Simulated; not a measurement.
## Ca_Al (0) in a 80-atom cell of Al2O3 (R-3c)

Wanted: the geometry of Ca_Al at charge 0 in Al2O3 (R-3c), and the states that it brings. We take a cell of 80 host atoms with 1 Al taken out and 1 Ca put in.

Program: an electronic-structure code. Level of theory: plane-wave PAW DFT, PBEsol; relaxation and single points of a defect supercell. Results are calculated unless marked as measured.

## 1. The structure

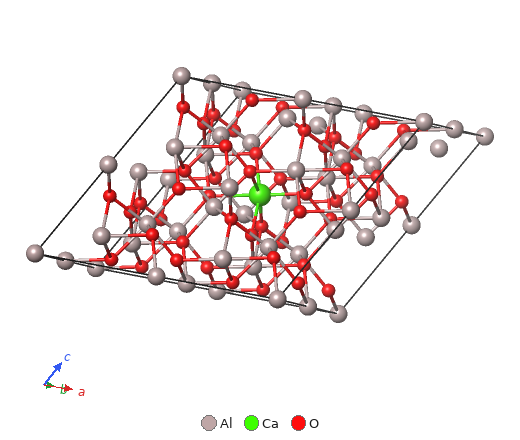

The cell as given, from a free direction (aluminium light grey, calcium green, oxygen red). Bonds to atoms that aren't drawn are left out. Some periodic images of atoms are drawn too.

The cell holds 80 atoms: 31 Al, 1 Ca and 48 O. Its edges and angles: a = 10.278 Å, b = 10.278 Å, c = 10.278 Å, α = 55.3°, β = 55.3°, γ = 55.3°. It derives from Al2O3 (space group R-3c). Nearest the centre at fractional (0.426, 0.426, 0.426): Ca2 at 0.00 Å, O49 at 1.86 Å, O20 at 1.86 Å, O26 at 1.86 Å, O47 at 1.97 Å, O25 at 1.97 Å, O18 at 1.97 Å, Al1 at 2.66 Å.

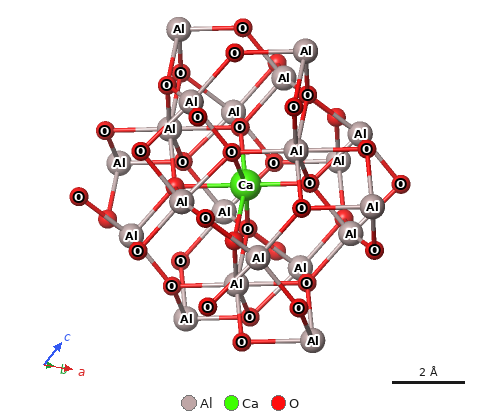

The atoms within 5 Å of the centre.

Structure file:

```xyz
80
Lattice="4.7733 2.7559 8.6752 -4.7733 2.7559 8.6752 0.0000 -5.5117 8.6752" Properties=species:S:1:pos:R:3 pbc="T T T"
Al    0.0000    0.0000    8.4317
Ca    0.0000    0.0000   11.0876
Al    0.0000    0.0000    1.9253
Al    0.0000    0.0000    4.5811
O     0.9268   -1.3779    5.4220
O     1.6567    0.1137    7.5908
O    -1.6567   -0.1137    5.4220
O     0.7299    1.4916    5.4220
O    -0.7299   -1.4916    7.5908
O    -0.9268    1.3779    7.5908
Al    0.0000   -2.7559   12.7694
Al    0.0000   -2.7559   15.4252
Al    0.0000   -2.7559    6.2629
Al    0.0000   -2.7559    8.9188
O     0.9268   -4.1338    9.7597
O     1.6567   -2.6422   11.9285
O    -1.6567   -2.8696    9.7597
O     0.7299   -1.2642    9.7597
O    -0.7299   -4.2475   11.9285
O    -0.9268   -1.3779   11.9285
Al   -2.3867    1.3779   12.7694
Al   -2.3867    1.3779   15.4252
Al   -2.3867    1.3779    6.2629
Al   -2.3867    1.3779    8.9188
O    -1.4598    0.0000    9.7597
O    -0.7299    1.4916   11.9285
O    -4.0434    1.2642    9.7597
O    -1.6567    2.8696    9.7597
O    -3.1166   -0.1137   11.9285
O    -3.3135    2.7559   11.9285
Al   -2.3867   -1.3779   17.1070
Al   -2.3867   -1.3779   19.7628
Al   -2.3867   -1.3779   10.6005
Al   -2.3867   -1.3779   13.2564
O    -1.4598   -2.7559   14.0973
O    -0.7299   -1.2642   16.2661
O    -4.0434   -1.4916   14.0973
O    -1.6567    0.1137   14.0973
O    -3.1166   -2.8696   16.2661
O    -3.3135    0.0000   16.2661
Al    2.3867    1.3779   12.7694
Al    2.3867    1.3779   15.4252
Al    2.3867    1.3779    6.2629
Al    2.3867    1.3779    8.9188
O     3.3135    0.0000    9.7597
O     4.0434    1.4916   11.9285
O     0.7299    1.2642    9.7597
O     3.1166    2.8696    9.7597
O     1.6567   -0.1137   11.9285
O     1.4598    2.7559   11.9285
Al    2.3867   -1.3779   17.1070
Al    2.3867   -1.3779   19.7628
Al    2.3867   -1.3779   10.6005
Al    2.3867   -1.3779   13.2564
O     3.3135   -2.7559   14.0973
O     4.0434   -1.2642   16.2661
O     0.7299   -1.4916   14.0973
O     3.1166    0.1137   14.0973
O     1.6567   -2.8696   16.2661
O     1.4598    0.0000   16.2661
Al    0.0000    2.7559   17.1070
Al    0.0000    2.7559   19.7628
Al    0.0000    2.7559   10.6005
Al    0.0000    2.7559   13.2564
O     0.9268    1.3779   14.0973
O     1.6567    2.8696   16.2661
O    -1.6567    2.6422   14.0973
O     0.7299    4.2475   14.0973
O    -0.7299    1.2642   16.2661
O    -0.9268    4.1338   16.2661
Al    0.0000    0.0000   21.4446
Al    0.0000    0.0000   24.1004
Al    0.0000    0.0000   14.9382
Al    0.0000    0.0000   17.5940
O     0.9268   -1.3779   18.4349
O     1.6567    0.1137   20.6037
O    -1.6567   -0.1137   18.4349
O     0.7299    1.4916   18.4349
O    -0.7299   -1.4916   20.6037
O    -0.9268    1.3779   20.6037
```

Screening for the image-charge correction: ε∞ = (3.29, 3.29, 3.26), ε0 = (9.66, 9.66, 11.75), from a response run on this crystal (DFPT, PBEsol) at that run's own cell.

The cell's shortest repeat is 9.5 Å.

The total moment is held at 1 μB.

## 2. Relaxation, PBEsol

Each atom starts 0.05 Å or so off its site in a random direction: a symmetric start keeps its symmetry, and would miss off-centre moves and Jahn–Teller distortions. Forces are taken at one point at (¼, ¼, ¼). The electron count is odd, so at least one spin is unpaired; this run locks the moment at 1 μB.

q0_M1.relax/input.yaml

```yaml
crystal:
  lattice:
    - [2.38665266, 1.37793456, 4.33762254]
    - [-2.38665266, 1.37793456, 4.33762254]
    - [0.0, -2.75586912, 4.33762254]
  atoms:
    - { symbol: Al, position: [0.6479532, 0.6479532, 0.6479532] }
    - { symbol: Al, position: [0.8520468, 0.8520468, 0.8520468] }
    - { symbol: Al, position: [0.1479532, 0.1479532, 0.1479532] }
    - { symbol: Al, position: [0.3520468, 0.3520468, 0.3520468] }
    - { symbol: O, position: [0.44416831, 0.05583169, 0.75] }
    - { symbol: O, position: [0.94416831, 0.25, 0.55583169] }
    - { symbol: O, position: [0.05583169, 0.75, 0.44416831] }
    - { symbol: O, position: [0.75, 0.44416831, 0.05583169] }
    - { symbol: O, position: [0.25, 0.55583169, 0.94416831] }
    - { symbol: O, position: [0.55583169, 0.94416831, 0.25] }
  supercell: [2, 2, 2]
  defects: [{ substitution: { at: 1, symbol: Ca } }]
basis:
  ecutwfc: 420
  xc_grid: 2
hamiltonian:
  xc: pbesol
  pseudopotentials: { kind: paw, paw: { folder: soft_1 }, xc_functional: pbe }
kpoints:
  mp_grid: { grid: [1, 1, 1], shift: [0.25, 0.25, 0.25] }
magnetization:
  spin_polarized: true
  initial_magnetization: 1
  spin_locking: { lock_magnetization: hard }
scf:
  occupations: { method: fixed }
  max_iter: 80
output:
  forces: true
  charged_corrections: { epsilon: [3.29, 3.29, 3.26], static_epsilon: [9.66, 9.66, 11.75] }
relax:
  f_tol: 0.02
  max_steps: 80
  random_displacement: { amplitude: 0.05, seed: 3657 }
checkpoint:
  write: "../q0_M1.relax.run"
  compress: false
  write_wavefunctions: true
  write_every: 100000
```

Run with:

```sh
$ dft run input.yaml --threads 4 --pin off --max-ram 7536MiB --backend cpu --events-out ev --progress --plain --runs-dir out
```

Numbers of over 12 decimals in the logs are rounded to 6 here.

Output:

```text
[... repeated set-up lines and file paths are left out, and long positions are rounded to six places ...]
Engine: dft, aarch64-unknown-linux-gnu
Pseudopotentials: kind: paw
Pseudopotential: Al, paw, valence charge 3, recommended cutoff 420 eV (normal), soft_1/Al.paw
Pseudopotential: Ca, paw, valence charge 10, recommended cutoff 420 eV (normal), soft_1/Ca.paw
Pseudopotential: O, paw, valence charge 6, recommended cutoff 420 eV (normal), soft_1/O.paw
Functional definition: PBEsol
  exchange = pbesol_x
  correlation = pbesol_c
Crystal: 80 atoms, lattice volume = 684.717 Å³
Basis set: ecut = 420 eV, 13355 PW (Γ), exchange–correlation on 144×144×144 points (8 copies of the dense FFT grid, shifted against one another)
Bands: 276, of which v1, the nominal top of the filled ones, is band 196 counted from 1 (195 counted from 0)
Symmetry: 1 space group operations
k-points: 1
Non-local potential: Al, projectors of the file, l = 0: 2, l = 1: 2, l = 2: 1
Non-local potential: Ca, projectors of the file, l = 0: 3, l = 1: 2, l = 2: 2
Non-local potential: O, projectors of the file, l = 0: 2, l = 1: 2, l = 2: 1
PAW form: soft (Blöchl's): semilocal exchange-correlation on the pseudo side does not see the compensation charge
PAW frozen core: Al, regenerated for the run's functional, and the local potential with it (the file was generated under x = pbe(κ = 0.804, μ = 0.219515), c = pbe(β = 0.066725))
PAW frozen core: Ca, regenerated for the run's functional, and the local potential with it (the file was generated under x = pbe(κ = 0.804, μ = 0.219515), c = pbe(β = 0.066725))
PAW frozen core: O, regenerated for the run's functional, and the local potential with it (the file was generated under x = pbe(κ = 0.804, μ = 0.219515), c = pbe(β = 0.066725))
PAW one-centre angular grid: Al, 110 points (default); XC on 64 Gauss nodes
PAW one-centre angular grid: Ca, 110 points (default); XC on 64 Gauss nodes
PAW one-centre angular grid: O, 110 points (default); XC on 64 Gauss nodes
Initial density: superposition of atomic densities (chi_scale 0.1, normalization cell, long waves kept (reshape's long-wave potential 0.32 eV rms))
Starting moments: Σ|m| = 1 μB on 80 of 80 sites
Initial wavefunctions: pseudopotential atomic-orbital guess
Functional: x = pbesol(κ = 0.804, μ = 0.123457), c = pbesol(β = 0.046)
SCF iter   1: F=—  HF=-45126.736102 eV  |F-HF|=—  |Δ(HF+E_count)|=         —  Δρ=5.97e-2 (↑5.97e-2 ↓5.89e-2)  dr2=1.21e2  dr2_m=9.47e-2  M=1.000 μB ∫|m|=1.010 μB  β_m=0.30  ethr=3.10e-3  ⟨swp⟩=7.0  Hψ=1804  notcnv=0  defer=154
preconditioner: auto → Resta (q_TF=auto, 2.485 Å⁻¹)  ε∞=3.3  [insulator: Δε(μ)=0.044 eV  Ē_g=18.628 eV  n_scr=174 (ndim 8)  ℏωp=28.0 eV  f_vac=0.000  ε∞_Penn≈3.3]
spin=Collinear: Resta preconditioning applied to the charge; magnetization (m = ρ↑ − ρ↓) channel mixes plain (no charge-response kernel on spin).
SCF iter   2: F=—  HF=-45100.843105 eV  |F-HF|=—  |Δ(HF+E_count)|=    2.59e1  Δρ=3.07e-2 (↑3.07e-2 ↓3.03e-2)  dr2=3.81e1  dr2_m=2.83e-2  M=1.000 μB ∫|m|=1.019 μB  β_m=0.46  ethr=3.10e-3  ⟨swp⟩=4.0  Hψ=984  notcnv=0  defer=152
SCF iter   3: F=—  HF=-45090.336054 eV  |F-HF|=—  |Δ(HF+E_count)|=    1.05e1  Δρ=2.05e-2 (↑1.24e-2 ↓2.05e-2)  dr2=4.15e0  dr2_m=3.79e-1  M=1.000 μB ∫|m|=1.115 μB  β_m=0.54  ethr=3.10e-3  ⟨swp⟩=5.0  Hψ=999  notcnv=0  defer=157
SCF iter   4: F=—  HF=-45090.030914 eV  |F-HF|=—  |Δ(HF+E_count)|=   3.05e-1  Δρ=1.75e-2 (↑7.86e-3 ↓1.75e-2)  dr2=3.31e0  dr2_m=3.22e-1  M=1.000 μB ∫|m|=1.124 μB  β_m=0.52  ethr=1.06e-3  ⟨swp⟩=2.0  Hψ=970  notcnv=0  defer=157
SCF iter   5: F=—  HF=-45089.855154 eV  |F-HF|=—  |Δ(HF+E_count)|=   1.76e-1  Δρ=9.78e-3 (↑5.68e-3 ↓9.78e-3)  dr2=1.29e0  dr2_m=7.66e-2  M=1.000 μB ∫|m|=1.090 μB  β_m=0.45  ethr=8.48e-4  ⟨swp⟩=3.0  Hψ=751  notcnv=0  defer=157
SCF iter   6: F=—  HF=-45089.683730 eV  |F-HF|=—  |Δ(HF+E_count)|=   1.71e-1  Δρ=7.04e-3 (↑2.51e-3 ↓7.04e-3)  dr2=5.31e-1  dr2_m=5.96e-2  M=1.000 μB ∫|m|=1.094 μB  β_m=0.57  ethr=3.29e-4  ⟨swp⟩=2.0  Hψ=639  notcnv=0  defer=157
SCF iter   7: F=—  HF=-45089.650053 eV  |F-HF|=—  |Δ(HF+E_count)|=   3.37e-2  Δρ=8.59e-3 (↑7.70e-4 ↓8.59e-3)  dr2=6.23e-1  dr2_m=1.12e-1  M=1.000 μB ∫|m|=1.093 μB  β_m=0.43  ethr=1.36e-4  ⟨swp⟩=2.5  Hψ=518  notcnv=0  defer=157
SCF iter   8: F=—  HF=-45089.635267 eV  |F-HF|=—  |Δ(HF+E_count)|=   1.48e-2  Δρ=5.84e-3 (↑5.50e-4 ↓5.84e-3)  dr2=2.84e-1  dr2_m=5.26e-2  M=1.000 μB ∫|m|=1.083 μB  β_m=0.42  ethr=1.36e-4  ⟨swp⟩=1.5  Hψ=405  notcnv=0  defer=157
SCF iter   9: F=—  HF=-45089.627565 eV  |F-HF|=—  |Δ(HF+E_count)|=   7.70e-3  Δρ=2.17e-3 (↑3.07e-4 ↓2.17e-3)  dr2=3.79e-2  dr2_m=7.58e-3  M=1.000 μB ∫|m|=1.080 μB  β_m=0.54  ethr=7.27e-5  ⟨swp⟩=2.0  Hψ=407  notcnv=0  defer=157
SCF iter  10: F=—  HF=-45089.626790 eV  |F-HF|=—  |Δ(HF+E_count)|=   7.75e-4  Δρ=1.55e-3 (↑1.77e-4 ↓1.55e-3)  dr2=1.97e-2  dr2_m=3.82e-3  M=1.000 μB ∫|m|=1.078 μB  β_m=0.50  ethr=9.69e-6  ⟨swp⟩=3.0  Hψ=420  notcnv=0  defer=157
SCF iter  11: F=—  HF=-45089.626451 eV  |F-HF|=—  |Δ(HF+E_count)|=   3.38e-4  Δρ=9.49e-4 (↑7.74e-5 ↓9.49e-4)  dr2=7.65e-3  dr2_m=1.40e-3  M=1.000 μB ∫|m|=1.078 μB  β_m=0.56  ethr=5.04e-6  ⟨swp⟩=2.0  Hψ=485  notcnv=0  defer=157
SCF iter  12: F=—  HF=-45089.626737 eV  |F-HF|=—  |Δ(HF+E_count)|=   2.85e-4  Δρ=3.16e-4 (↑4.31e-5 ↓3.16e-4)  dr2=8.32e-4  dr2_m=1.64e-4  M=1.000 μB ∫|m|=1.078 μB  β_m=0.58  ethr=1.96e-6  ⟨swp⟩=1.0  Hψ=481  notcnv=0  defer=157
SCF iter  13: F=—  HF=-45089.626717 eV  |F-HF|=—  |Δ(HF+E_count)|=   1.92e-5  Δρ=1.47e-4 (↑1.79e-5 ↓1.47e-4)  dr2=1.85e-4  dr2_m=3.35e-5  M=1.000 μB ∫|m|=1.078 μB  β_m=0.56  ethr=2.13e-7  ⟨swp⟩=1.0  Hψ=404  notcnv=0  defer=157
SCF iter  14: F=—  HF=-45089.626713 eV  |F-HF|=—  |Δ(HF+E_count)|=   3.88e-6  Δρ=2.74e-5 (↑7.06e-6 ↓2.74e-5)  dr2=6.32e-6  dr2_m=1.12e-6  M=1.000 μB ∫|m|=1.078 μB  β_m=0.60  ethr=2.56e-9  ⟨swp⟩=3.0  Hψ=1376  notcnv=0
SCF iter  15: F=—  HF=-45089.626713 eV  |F-HF|=—  |Δ(HF+E_count)|=   2.66e-7  Δρ=1.27e-5 (↑2.65e-6 ↓1.27e-5)  dr2=1.44e-6  dr2_m=2.43e-7  M=1.000 μB ∫|m|=1.078 μB  β_m=0.58  ethr=1.62e-9  ⟨swp⟩=3.0  Hψ=958  notcnv=0
SCF iter  16: F=-45089.626713 eV  HF=-45089.626713 eV  |F-HF|=1.46e-7  |Δ(HF+E_count)|=   6.46e-8  Δρ=4.52e-6 (↑1.06e-6 ↓4.52e-6)  dr2=1.87e-7  dr2_m=2.61e-8  M=1.000 μB ∫|m|=1.078 μB  ethr=3.69e-10  ⟨swp⟩=2.0  Hψ=951  notcnv=0
SCF 1 converged in 16 iterations: F = -45089.626713 eV  dr2 = 1.87e-7
  greatest PAW one-centre occupation: 0.997 electrons in one spin orbital (limit 2), on the Ca atom at site 1 (counted from 0), in its partial waves of l = 0
relax step   1: F+E_penalty+E_count = -45089.62671294 eV  Δ(F+E_penalty+E_count) = +0.000e0 eV  max|allowed force component| = 6.764e0 eV/Å  Δτ_max = 0.0000 Å  (16 SCF iters, dr2 threshold 1.00e-5 eV, accepted)
[... the SCF cycles and remarks between the steps are left out from here to the last step ...]
relax step   2: F+E_penalty+E_count = -45093.94550052 eV  Δ(F+E_penalty+E_count) = -4.319e0 eV  max|allowed force component| = 2.776e0 eV/Å  Δτ_max = 0.1575 Å  (12 SCF iters, dr2 threshold 1.00e-4 eV, accepted)
relax step   3: F+E_penalty+E_count = -45095.33727442 eV  Δ(F+E_penalty+E_count) = -1.392e0 eV  max|allowed force component| = 7.579e-1 eV/Å  Δτ_max = 0.2000 Å  (12 SCF iters, dr2 threshold 1.00e-4 eV, accepted)
relax step   4: F+E_penalty+E_count = -45095.48019519 eV  Δ(F+E_penalty+E_count) = -1.429e-1 eV  max|allowed force component| = 2.706e-1 eV/Å  Δτ_max = 0.0499 Å  (11 SCF iters, dr2 threshold 4.28e-5 eV, accepted)
relax step   5: F+E_penalty+E_count = -45095.50662690 eV  Δ(F+E_penalty+E_count) = -2.643e-2 eV  max|allowed force component| = 1.165e-1 eV/Å  Δτ_max = 0.0398 Å  (11 SCF iters, dr2 threshold 5.46e-6 eV, accepted)
relax step   6: F+E_penalty+E_count = -45095.50875087 eV  Δ(F+E_penalty+E_count) = -2.124e-3 eV  max|allowed force component| = 2.400e-2 eV/Å  Δτ_max = 0.0167 Å  (11 SCF iters, dr2 threshold 1.73e-6 eV, accepted)
SCF iter   1: F=—  HF=-45095.508491 eV  |F-HF|=—  |Δ(HF+E_count)|=         —  Δρ=3.01e-4 (↑4.91e-5 ↓3.01e-4)  dr2=7.74e-4  dr2_m=1.40e-4  M=1.000 μB ∫|m|=1.082 μB  β_m=0.30  ethr=3.10e-6  ⟨swp⟩=5.0  Hψ=947  notcnv=0  defer=157
SCF iter   2: F=—  HF=-45095.508591 eV  |F-HF|=—  |Δ(HF+E_count)|=   9.95e-5  Δρ=6.32e-4 (↑6.50e-5 ↓6.32e-4)  dr2=4.03e-3  dr2_m=5.51e-4  M=1.000 μB ∫|m|=1.082 μB  β_m=0.30  ethr=1.98e-7  ⟨swp⟩=2.0  Hψ=590  notcnv=0  defer=156
SCF iter   3: F=—  HF=-45095.508445 eV  |F-HF|=—  |Δ(HF+E_count)|=   1.46e-4  Δρ=1.11e-4 (↑3.44e-5 ↓1.11e-4)  dr2=1.00e-4  dr2_m=2.14e-5  M=1.000 μB ∫|m|=1.082 μB  β_m=0.34  ethr=1.98e-7  ⟨swp⟩=2.0  Hψ=428  notcnv=0  defer=150
SCF iter   4: F=—  HF=-45095.508448 eV  |F-HF|=—  |Δ(HF+E_count)|=   2.89e-6  Δρ=7.99e-5 (↑1.87e-5 ↓7.99e-5)  dr2=5.90e-5  dr2_m=1.01e-5  M=1.000 μB ∫|m|=1.082 μB  β_m=0.31  ethr=2.57e-8  ⟨swp⟩=1.0  Hψ=402  notcnv=0  defer=150
SCF iter   5: F=—  HF=-45095.508926 eV  |F-HF|=—  |Δ(HF+E_count)|=   4.79e-4  Δρ=9.82e-5 (↑1.31e-5 ↓9.82e-5)  dr2=8.98e-5  dr2_m=1.44e-5  M=1.000 μB ∫|m|=1.082 μB  β_m=0.22  ethr=1.51e-8  ⟨swp⟩=1.5  Hψ=423  notcnv=0  defer=150
SCF iter   6: F=—  HF=-45095.508923 eV  |F-HF|=—  |Δ(HF+E_count)|=   3.12e-6  Δρ=2.80e-5 (↑6.45e-6 ↓2.80e-5)  dr2=7.44e-6  dr2_m=1.23e-6  M=1.000 μB ∫|m|=1.082 μB  β_m=0.44  ethr=1.51e-8  ⟨swp⟩=1.0  Hψ=402  notcnv=0  defer=150
SCF iter   7: F=—  HF=-45095.508923 eV  |F-HF|=—  |Δ(HF+E_count)|=   2.98e-7  Δρ=5.06e-6 (↑2.06e-6 ↓5.06e-6)  dr2=2.86e-7  dr2_m=3.95e-8  M=1.000 μB ∫|m|=1.082 μB  β_m=0.49  ethr=1.90e-9  ⟨swp⟩=1.0  Hψ=402  notcnv=0  defer=150
iter 8 did not close the SCF: its close was put off for a magnetic moment that had not settled (scf_convergence_deferred on its scf_iter line)
SCF iter   8: F=-45095.508923 eV  HF=-45095.508923 eV  |F-HF|=2.94e-8  |Δ(HF+E_count)|=   1.72e-9  Δρ=2.03e-6 (↑6.77e-7 ↓2.03e-6)  dr2=4.07e-8  dr2_m=5.94e-9  M=1.000 μB ∫|m|=1.082 μB  β_m=0.54  ethr=2.56e-11  ⟨swp⟩=3.0  Hψ=1342  notcnv=0
iter 9 did not close the SCF: its close was put off for a magnetic moment that had not settled (scf_convergence_deferred on its scf_iter line)
SCF iter   9: F=-45095.508923 eV  HF=-45095.508923 eV  |F-HF|=7.90e-9  |Δ(HF+E_count)|=  5.09e-10  Δρ=1.06e-6 (↑2.47e-7 ↓1.06e-6)  dr2=1.05e-8  dr2_m=1.70e-9  M=1.000 μB ∫|m|=1.082 μB  β_m=0.54  ethr=1.04e-11  ⟨swp⟩=1.0  Hψ=967  notcnv=0
SCF iter  10: F=-45095.508923 eV  HF=-45095.508923 eV  |F-HF|=1.76e-9  |Δ(HF+E_count)|=  1.60e-10  Δρ=4.59e-7 (↑1.06e-7 ↓4.59e-7)  dr2=2.14e-9  dr2_m=2.69e-10  M=1.000 μB ∫|m|=1.082 μB  ethr=2.68e-12  ⟨swp⟩=1.0  Hψ=966  notcnv=0
SCF 7 converged in 10 iterations: F = -45095.508923 eV  dr2 = 2.14e-9
relax step   7: F+E_penalty+E_count = -45095.50892294 eV  Δ(F+E_penalty+E_count) = -1.721e-4 eV  max|allowed force component| = 9.655e-3 eV/Å  Δτ_max = 0.0016 Å  (10 SCF iters, accepted)
NSCF: frozen V_eff on 1 k-points
the band table was solved once a step of the walk had ended and its energy, with any forces and stress, was formed, with the checks that follow a solve (2781 applications of the Hamiltonian). They found nothing against the state; [...]
SCF converged after 10 iterations
Stability checked in part: among states of this total moment the steps that led to this state did not find it unstable. No probe was made; neither looks for a lower state of another moment (fixed_total_moment; see scf.lower_state_search)
Magnetization: 1.0000 μB (196.0000 up, 195.0000 down)
Absolute magnetization: 1.0834 μB (∫|ρ↑−ρ↓|, with the PAW one-centre terms)
Spin contamination: 0.0007 ħ² per cell (⟨S²⟩ above its minimum at these occupations)
Per-site moments (μB) at R_I (Å): [(-0.000484294, 0.776451), (0.013448, 0.855925), (-7.69776689590915e-5, 0.767650), [... 77 left out ...]
Free energy (F): -45095.508923 eV
Harris-Foulkes:  -45095.508923 eV  (|F-HF|=1.76e-9)
Internal energy: -45095.508923 eV  (E = F + TS)
E sigma→0 (E₀):  -45095.508923 eV
Fermi energy:    7.908102 (↑ 7.774309, ↓ 7.908102) eV
--- Per-component energies (eV) ---
  E_band       = 395.444651
  E_kinetic    = 9339.751045
  E_local      = -16249.716263  (includes V_loc(G=0)·N_el)
  E_nonlocal   = 2915.008168
  E_hartree    = 6118.304370
  E_xc         = -4773.455783
  E_vxc        = -5548.527112  (∫ρ·V_xc dr)
  E_paw        = -22568.726054  (= ΣΔE_a)
  E_vpaw       = -2297.717977  (= ΣTr[D̂ρ^β])
  E_aug_tail   = 0.038038  (compensation charges beyond the density's cutoff)
  E_ewald      = -19879.118370
  E_core_change = 2.405925  (= ΣΔE_core)
  E_smearing   = -0.000000  (= −TS)
  E_closure    = -0.000000  (closes the sum)
  Σ components = -45095.508923   (vs F -45095.508923, Δ=0.00e0)
--- Forces (eV/Å), atoms counted from 1 ---
  atom   1  Al     0.00073925    -0.00039450     0.00560792
  atom   2  Ca     0.00129794     0.00074874    -0.00427701
  [... 15 atoms left out ...]
  atom  18  O      0.00001071     0.00090191     0.00105444
  [... 1 atom left out ...]
  atom  20  O     -0.00138487     0.00172927     0.00192124
  [... 4 atoms left out ...]
  atom  25  O      0.00073181     0.00054784     0.00077924
  atom  26  O      0.00080228    -0.00339387     0.00271036
  [... 20 atoms left out ...]
  atom  47  O     -0.00024110    -0.00116176     0.00042827
  [... 1 atom left out ...]
  atom  49  O      0.00077689    -0.00010285     0.00051591
  [... 3 atoms left out ...]
  atom  53  Al    -0.00425251    -0.00312371    -0.00334027
  [... 9 atoms left out ...]
  atom  63  Al    -0.00175937    -0.00377800     0.00549302
  [... 17 atoms left out ...]
  max |Σ_I F_I| component: 2.55e-5 eV/Å
--- Band table (eV) ---
  k-point 0 ↑: bands = ["-28.2008", "-11.4542", "-11.0819", "-11.0714", [... 268 left out ...] "20.4810", "20.6290", "20.6534", "20.7797"]
  k-point 0 ↓: bands = ["-28.1809", "-11.4334", "-11.0020", "-10.9924", [... 268 left out ...] "20.4883", "20.6377", "20.6625", "20.7846"]
--- Relaxed structure (7 steps of the walk, 7 accepted, 0 SCFs on fresh bases) ---
  F+E_penalty+E_count = -45095.50892294 eV   max|allowed force component| = 9.655e-3 eV/Å
  atoms:
    - { symbol: Al, position: [0.326219, 0.326663, 0.326124] }
    - { symbol: Ca, position: [0.435914, 0.436565, 0.435751] }
    [... 15 atoms left out ...]
    - { symbol: O, position: [0.377710, 0.208142, 0.529613] }
    [... 1 atom left out ...]
    - { symbol: O, position: [0.245408, 0.475447, 0.659121] }
    [... 4 atoms left out ...]
    - { symbol: O, position: [0.207674, 0.530135, 0.377611] }
    - { symbol: O, position: [0.475127, 0.659787, 0.245096] }
    [... 20 atoms left out ...]
    - { symbol: O, position: [0.529735, 0.378118, 0.207576] }
    [... 1 atom left out ...]
    - { symbol: O, position: [0.659083, 0.245922, 0.475009] }
    [... 3 atoms left out ...]
    - { symbol: Al, position: [0.576253, 0.069766, 0.573654] }
    [... 9 atoms left out ...]
    - { symbol: Al, position: [0.573847, 0.576579, 0.069041] }
    [... 17 atoms left out ...]
```

It took 3.2 min on 4 threads of Arm Neoverse V1, shared host; peak memory 2.3 GiB; 12 min of CPU time.

(Continued in part 2 of 2.)

[Logs are printed without paths, hosts, clocks, repeated set-up lines and the standing remarks that a program may print on its own settings, such as how far it seeks lower states.]

[Hosts, paths, dates, database ids (printed as entryN), source tags and the programs' standing remarks are cut or masked in the printed files.]

[A defect's name tells the site on which it was built; relaxed atoms can leave that site.]

[For some hosts the program warned that the k-mesh of the response run may be too coarse for force constants and the static dielectric constant; such warnings are not shown here.]
